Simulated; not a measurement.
# Fe2B: parallel and opposed starts

A self-consistent run ends on one state, which hangs on the start. Several orders of Fe2B are therefore started and their energies compared.

Main program and level: unnamed code; PBEsol; plane-wave spin-polarised DFT, collinear, default PAW files, self-consistent single point.

**What experiment says.**

“Structural transformation and magnetic properties of (Fe0.7Co0.3)2B alloys doped with 5d elements: A combined first-principles and experimental study” (2021, arxiv:2104.13724) quotes from earlier work for Fe2B, tetragonal CuAl2-type (quoted from earlier experiment): moment (total moment per 3d atom) about 1.9 μB [rounded literature value quoted in introduction; per 3d atom, temperature not stated].

Most raw output is cut from this account.

The database entry behind the starting cell differs from later determinations by our own check (0.1 to 0.3 % short, probably kX units), so it need not match the best structure at ambient conditions.

In doubt: warnings of the run leave room for a lower electronic state (step 3), so energies may not be the lowest and differences between runs may mislead.

### Step 1. The starting structure

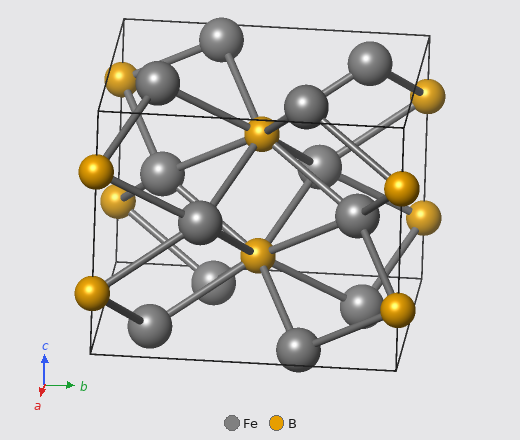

The starting structure, seen slightly off an axis (iron grey, boron orange). This picture shows the conventional cell, with its axes. Some periodic images of atoms are drawn too.

Structure file:

```cif
data_structure
_symmetry_space_group_name_H-M 'I4/mcm'
_symmetry_Int_Tables_number 140
_cell_length_a 5.0990
_cell_length_b 5.0990
_cell_length_c 4.2400
_cell_angle_alpha 90.000
_cell_angle_beta 90.000
_cell_angle_gamma 90.000
_cell_volume 110.24
loop_
_atom_site_label
_atom_site_type_symbol
_atom_site_symmetry_multiplicity
_atom_site_Wyckoff_symbol
_atom_site_fract_x
_atom_site_fract_y
_atom_site_fract_z
_atom_site_occupancy
Fe1 Fe 8 h 0.66700 0.16700 0.00000 1
B1 B 4 a 0.00000 0.00000 0.75000 1
```

### Step 2. Start 1: ferro ++++

The first start has every moment pointing the same way.

File input.yaml:

```yaml
crystal:
  lattice:
    - [-2.5495, 2.5495, 2.12]
    - [2.5495, -2.5495, 2.12]
    - [2.5495, 2.5495, -2.12]
  atoms:
    - { symbol: Fe, position: [0.167, 0.667, 0.834], spin: 2.8 }
    - { symbol: Fe, position: [0.333, 0.167, 0.5], spin: 2.8 }
    - { symbol: Fe, position: [0.833, 0.333, 0.166], spin: 2.8 }
    - { symbol: Fe, position: [0.667, 0.833, 0.5], spin: 2.8 }
    - { symbol: B, position: [0.75, 0.75, 0.0] }
    - { symbol: B, position: [0.25, 0.25, 0.0] }
magnetization:
  spin_polarized: true
kpoints:
  mp_grid: { grid: [10, 10, 10] }
hamiltonian:
  xc: pbesol
scf:
  occupations: { method: fermi_dirac, width: 0.1 }
  lower_state_search: "off"
checkpoint:
  write: ground.run
  compress: false
  write_wavefunctions: false
  write_every: 100000
output:
  write_density: true
  write_potential: true
  elf: true
  volumetric_format: npy
```

Launch:

```
dft run input.yaml --threads 4 --pin off --max-ram 8192MiB --backend cpu --events-out ev --progress --plain --runs-dir out
```

It took 8.3 s on 4 threads of Intel Xeon Platinum 8488C (Sapphire Rapids), shared host; peak memory 0.73 GiB; 31 s of CPU time.

Site moment by atom:

| atom | site moment (μB) |
| --- | --- |
| Fe1 | 1.87 |
| Fe2 | 1.87 |
| Fe3 | 1.87 |
| Fe4 | 1.87 |
| B5 | -0.11 |
| B6 | -0.11 |

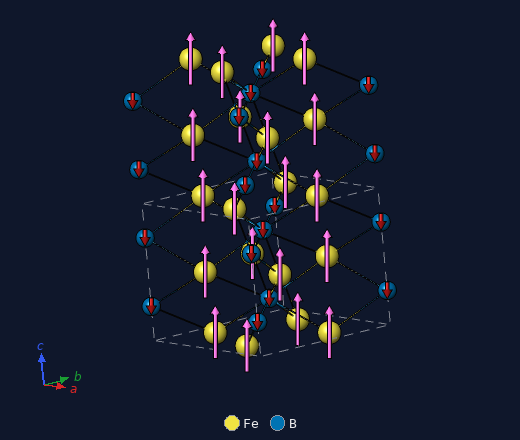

Site moment as arrows, the longest 1.87 μB. Up and down stand for the sign. Arrows give size and sign along the axis of quantisation, drawn up and down the page. Each arrow also spans its atom, so small moments look longer than they are. The two directions have two colours. 1×1×2 conventional cells are drawn. Some periodic images of atoms are drawn too.

The run ends ferromagnetic, with moments up to 1.87 μB.

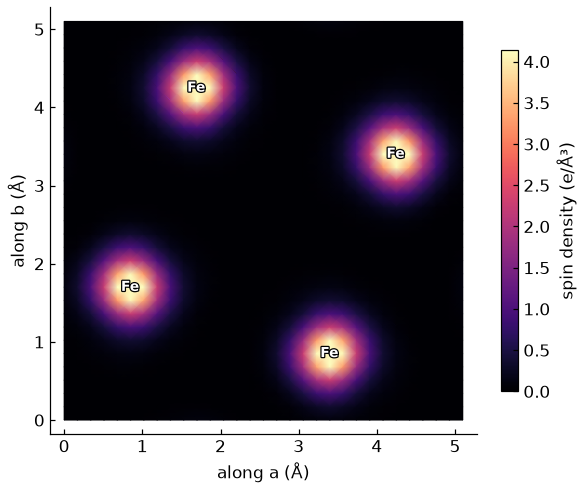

Spin density in the ab plane of the conventional cell at fractional z = 0.000, with atoms of Fe within 0.2 Å of it.

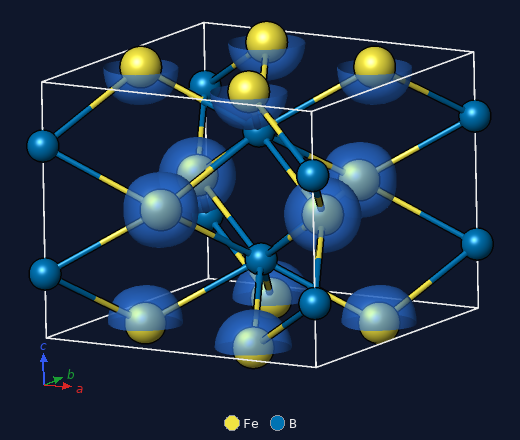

Surface of spin density = 0.49 e/Å³, which holds about 70 % of the integral of its size.

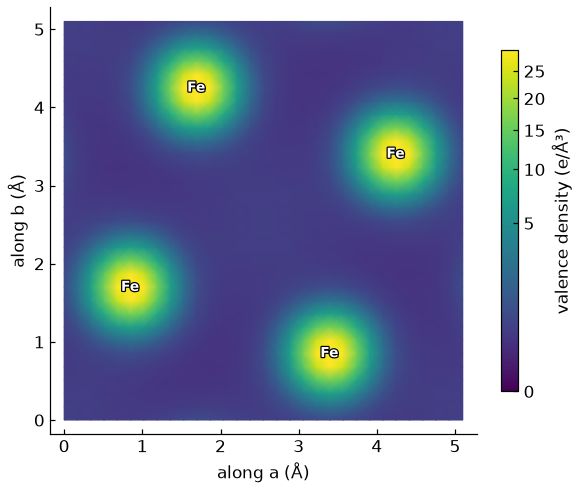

Valence density in the ab plane of the conventional cell at fractional z = 0.000, with atoms of Fe within 0.2 Å of it. It is the smooth field of the valence electrons, not physical close to the nuclei. The colour scale is stretched toward low values.

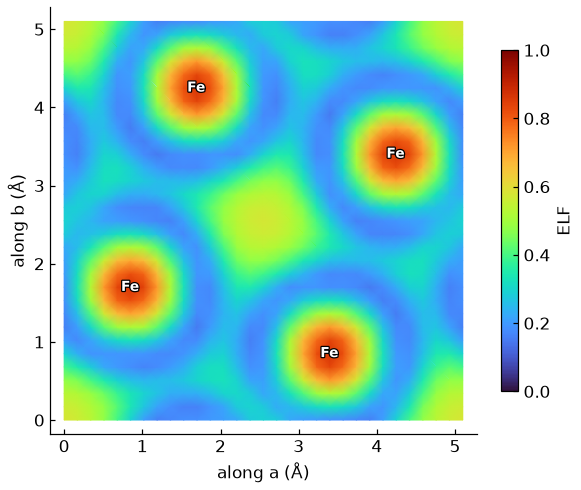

ELF in the ab plane of the conventional cell at fractional z = 0.000, with atoms of Fe within 0.2 Å of it. It is the smooth field of the valence electrons, not physical close to the nuclei.

### Step 3. Order 2, typed as antiferro ++−−

Opposed moments come next; the k mesh has the same density, so that energies compare.

input.yaml, the sections that differ from step 2:

```yaml
crystal:
  lattice:
    - [-2.5495, 2.5495, 2.12]
    - [2.5495, -2.5495, 2.12]
    - [2.5495, 2.5495, -2.12]
  atoms:
    - { symbol: Fe, position: [0.167, 0.667, 0.834], spin: 2.8 }
    - { symbol: Fe, position: [0.333, 0.167, 0.5], spin: 2.8 }
    - { symbol: Fe, position: [0.833, 0.333, 0.166], spin: -2.8 }
    - { symbol: Fe, position: [0.667, 0.833, 0.5], spin: -2.8 }
    - { symbol: B, position: [0.75, 0.75, 0.0] }
    - { symbol: B, position: [0.25, 0.25, 0.0] }
# magnetization, kpoints, hamiltonian, scf, checkpoint: as in step 2
# output: removed
```

The job ended after 31 s (4 threads; peak memory 0.92 GiB).

Site moment by atom:

| atom | site moment (μB) |
| --- | --- |
| Fe1 | 0.642 |
| Fe2 | 0.642 |
| Fe3 | -0.642 |
| Fe4 | -0.642 |
| B5 | 0.000 |
| B6 | 0.000 |

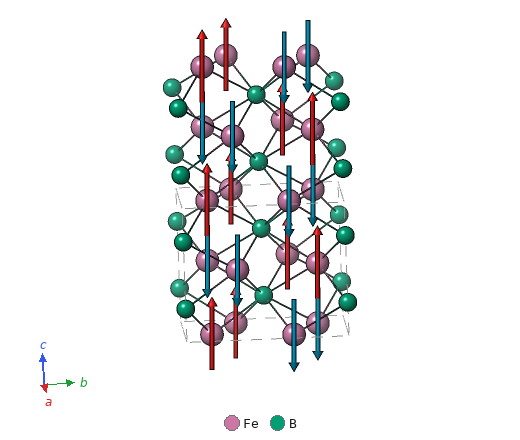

Site moment as arrows, the longest 0.642 μB. Up and down stand for the sign. Arrows give size and sign along the axis of quantisation, drawn up and down the page. The two directions have two colours. 1×1×2 conventional cells are drawn. Some periodic images of atoms are drawn too.

The run ends antiferromagnetic, with moments up to 0.642 μB, 120 meV an atom above the first run in free energy.

### Step 4. Run 3 (antiferro q=(1/2,1/2,1/2) +−+−−+−+)

Wavevectors q are in fractions of the reciprocal vectors of the first cell as typed.

This order needs a doubled cell of 12 atoms.

input.yaml, the sections that differ from step 3:

```yaml
crystal:
  lattice:
    - [-5.099, 5.099, 4.24]
    - [0.0, 0.0, 4.24]
    - [0.0, 5.099, 0.0]
  atoms:
    - { symbol: Fe, position: [0.333, 0.667, 0.834], spin: 2.8 }
    - { symbol: Fe, position: [0.833, 0.667, 0.834], spin: -2.8 }
    - { symbol: Fe, position: [0.833, 0.167, 0.5], spin: 2.8 }
    - { symbol: Fe, position: [0.333, 0.167, 0.5], spin: -2.8 }
    - { symbol: Fe, position: [0.167, 0.333, 0.166], spin: -2.8 }
    - { symbol: Fe, position: [0.667, 0.333, 0.166], spin: 2.8 }
    - { symbol: Fe, position: [0.667, 0.833, 0.5], spin: -2.8 }
    - { symbol: Fe, position: [0.167, 0.833, 0.5], spin: 2.8 }
    - { symbol: B, position: [0.0, 0.75, 0.0] }
    - { symbol: B, position: [0.5, 0.75, 0.0] }
    - { symbol: B, position: [0.0, 0.25, 0.0] }
    - { symbol: B, position: [0.5, 0.25, 0.0] }
kpoints:
  mp_grid: { grid: [5, 10, 10] }
# magnetization, hamiltonian, scf, checkpoint: as in step 3
```

Wall time 13 s (4 threads); peak memory 1.2 GiB; 50 s of CPU time.

Site moment by atom:

| atom | site moment (μB) |
| --- | --- |
| Fe1 | 1.17 |
| Fe2 | -1.17 |
| Fe3 | 1.17 |
| Fe4 | -1.17 |
| Fe5 | -1.17 |
| Fe6 | 1.17 |
| Fe7 | -1.17 |
| Fe8 | 1.17 |
| B9 | 0.00 |
| B10 | 0.00 |
| B11 | 0.00 |
| B12 | 0.00 |

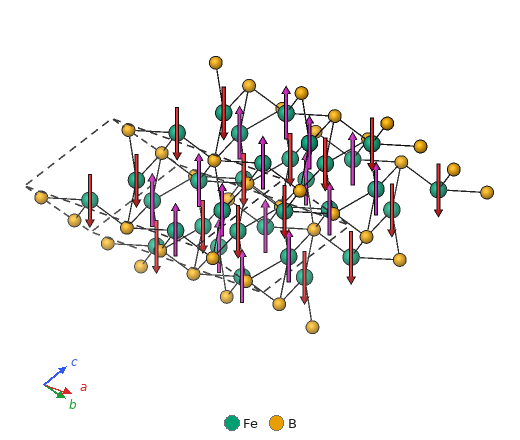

Site moment as arrows, the longest 1.17 μB. Up and down stand for the sign. Arrows give size and sign along the axis of quantisation, drawn up and down the page. The two directions have two colours. 1×2×2 cells are drawn. Some periodic images of atoms are drawn too.

The run ends antiferromagnetic, with moments up to 1.17 μB, 94.3 meV an atom above the first run in free energy.

### Step 5. Order 4, typed as antiferro q=(0,0,1/2) +−+−−+−+

A self-consistent run from these starting moments shows which magnetic state they lead to.

This order needs a doubled cell of 12 atoms.

This run holds the same structure in another cell (a 8.365 → 4.183 Å, b 4.240 → 4.183 Å, c 5.099 → 8.365 Å, α 90.0 → 104.9°, β 52.4 → 104.9°, γ 59.5 → 119.1°).

input.yaml, the sections that differ from step 4:

```yaml
crystal:
  lattice:
    - [-2.5495, 2.5495, 2.12]
    - [2.5495, -2.5495, 2.12]
    - [5.099, 5.099, -4.24]
  atoms:
    - { symbol: Fe, position: [0.167, 0.667, 0.417], spin: 2.8 }
    - { symbol: Fe, position: [0.167, 0.667, 0.917], spin: -2.8 }
    - { symbol: Fe, position: [0.333, 0.167, 0.25], spin: 2.8 }
    - { symbol: Fe, position: [0.333, 0.167, 0.75], spin: -2.8 }
    - { symbol: Fe, position: [0.833, 0.333, 0.083], spin: -2.8 }
    - { symbol: Fe, position: [0.833, 0.333, 0.583], spin: 2.8 }
    - { symbol: Fe, position: [0.667, 0.833, 0.25], spin: -2.8 }
    - { symbol: Fe, position: [0.667, 0.833, 0.75], spin: 2.8 }
    - { symbol: B, position: [0.75, 0.75, 0.0] }
    - { symbol: B, position: [0.75, 0.75, 0.5] }
    - { symbol: B, position: [0.25, 0.25, 0.0] }
    - { symbol: B, position: [0.25, 0.25, 0.5] }
kpoints:
  mp_grid: { grid: [10, 10, 5] }
# magnetization, hamiltonian, scf, checkpoint: as in step 4
```

Wall time 37 s (4 threads); peak memory 1.9 GiB; 2.4 min of CPU time.

The run ends antiferromagnetic, with moments up to 1.54 μB; some typed moments fell under 0.15 μB, 101 meV an atom above the first run in free energy.

### Step 6. Start 5: antiferro q=(0,1/2,0) +−+−+−+−

This order needs a doubled cell of 12 atoms.

This run holds the same structure in another cell (b 4.183 → 8.365 Å, c 8.365 → 4.183 Å).

input.yaml, the sections that differ from step 5:

```yaml
crystal:
  lattice:
    - [-2.5495, 2.5495, 2.12]
    - [5.099, -5.099, 4.24]
    - [2.5495, 2.5495, -2.12]
  atoms:
    - { symbol: Fe, position: [0.167, 0.3335, 0.834], spin: 2.8 }
    - { symbol: Fe, position: [0.167, 0.8335, 0.834], spin: -2.8 }
    - { symbol: Fe, position: [0.333, 0.0835, 0.5], spin: 2.8 }
    - { symbol: Fe, position: [0.333, 0.5835, 0.5], spin: -2.8 }
    - { symbol: Fe, position: [0.833, 0.1665, 0.166], spin: 2.8 }
    - { symbol: Fe, position: [0.833, 0.6665, 0.166], spin: -2.8 }
    - { symbol: Fe, position: [0.667, 0.4165, 0.5], spin: 2.8 }
    - { symbol: Fe, position: [0.667, 0.9165, 0.5], spin: -2.8 }
    - { symbol: B, position: [0.75, 0.375, 0.0] }
    - { symbol: B, position: [0.75, 0.875, 0.0] }
    - { symbol: B, position: [0.25, 0.125, 0.0] }
    - { symbol: B, position: [0.25, 0.625, 0.0] }
kpoints:
  mp_grid: { grid: [10, 5, 10] }
# magnetization, hamiltonian, scf, checkpoint: as in step 5
```

The job ended after 61 s (4 threads; peak memory 2.9 GiB; 4 min of CPU time).

The run ends antiferromagnetic, with moments up to 1.55 μB, 68.4 meV an atom above the first run in free energy.

### Step 7. Ranking

Lowest of the starts tried; no proof of the ground state; «order kept» is no where a typed moment turned over or fell under 0.15 μB. Ranking, by row:

| typed order | final state | order kept | energy over the lowest (meV an atom) | energy (meV a magnetic atom) | largest moment (μB) | net moment (μB a cell) | atoms |
| --- | --- | --- | --- | --- | --- | --- | --- |
| ferro ++++ | ferromagnetic | yes | 0 | 0 | 1.87 | 7.32 | 6 |
| antiferro q=(0,1/2,0) +-+-+-+- | antiferromagnetic | yes | 68.41 | 102.6 | 1.552 | 0 | 12 |
| antiferro q=(1/2,1/2,1/2) +-+--+-+ | antiferromagnetic | yes | 94.26 | 141.4 | 1.167 | 0 | 12 |
| antiferro q=(0,0,1/2) +-+--+-+ | antiferromagnetic | no | 101.1 | 151.6 | 1.542 | 0 | 12 |
| antiferro ++-- | antiferromagnetic | yes | 120.2 | 180.4 | 0.642 | 0 | 6 |

### Step 8. Check by the couplings

Couplings from a run on the lowest state (constrained moments), the nearest shells, then any above a tenth of the largest J:

| pair | distance (Å) | mean J (meV) | range within the shell (meV) |
| --- | --- | --- | --- |
| Fe–Fe | 2.41 | 22.4 | 0 |
| Fe–Fe | 2.43 | 34.2 | 0 |
| Fe–Fe | 2.69 | 19.1 | 0 |
| Fe–Fe | 2.72 | 5.77 | 0 |
| Fe–Fe | 3.80 | -8.82 | 0 |
| Fe–Fe | 4.00 | 0.620 | 0 |
| Fe–Fe | 4.18 | 0.587 | 6.1 |
| Fe–Fe | 4.24 | 1.43 | 0 |
| Fe–Fe | 4.80 | 10.6 | 0 |

With E = −Σ J e·e over ordered pairs, summed pair by pair out to 6.58 Å, the orders cost (meV a magnetic atom):

| typed order | self-consistent | from the couplings |
| --- | --- | --- |
| ferro ++++ | 0.0 | 0.0 |
| antiferro q=(0,1/2,0) +-+-+-+- | 102.6 | 117.7 |
| antiferro q=(1/2,1/2,1/2) +-+--+-+ | 141.4 | 195.6 |
| antiferro ++-- | 180.4 | 242.0 |

### Step 9. Summary of results

```yaml
lowest_state_found: ferromagnetic (typed ferro ++++)
largest_site_moment_in_that_state: 1.87 μB
net_moment_a_cell_in_that_state: 7.32 μB
next_state: antiferromagnetic, 103 meV a magnetic atom higher
```

What this shows: Of the runs that finished, the ferromagnetic state from the start «ferro ++++» lies lowest, with moments up to 1.87 μB, 103 meV a magnetic atom below the next, an antiferromagnetic state. 1 of 5 starts lost or turned typed moments, so their energies belong to the state reached, not the one typed. The couplings rank the orders as the self-consistent runs do; the largest miss is 61.7 meV, on an order at 180 meV.

What this leaves open: Only free energies at a smearing of 0.1 eV are compared; with states at the Fermi level the differences shift at zero width. Only 5 distinct end states were reached, which is no proof of the ground state: further patterns and wavevectors are not in the ranking. Computed site moments are spin alone, inside a sphere; measured ones hold the orbital part as well. The cell is a database entry; whether it is the phase that this substance takes at low temperature was not checked, so the results belong to this structure alone. The program's own search for lower states was off in the run that this rests on.

Calculation against experiment:

| quantity | measured | PBEsol |
| --- | --- | --- |
| moment (Fe) (μB) | 1.9 | 1.87 (-1.6 %) |

Measured values from arxiv:2104.13724 (2021).

Verdict: The moment is off by -1.6 %. No cell relaxation is part of this session.

[Logs and program files are shortened in this print: banners, set-up blocks, solver, clock and traceback lines can be left out without a mark of their own.]

[Logs are printed without paths, hosts, clocks, repeated set-up lines and the standing remarks that a program may print on its own settings, such as how far it seeks lower states.]

[Hosts, paths, dates, database ids (printed as entryN), source tags and the programs' standing remarks are cut or masked in the printed files.]

[Where a cell is said to come from a database of computed structures, the database is the Materials Project.]
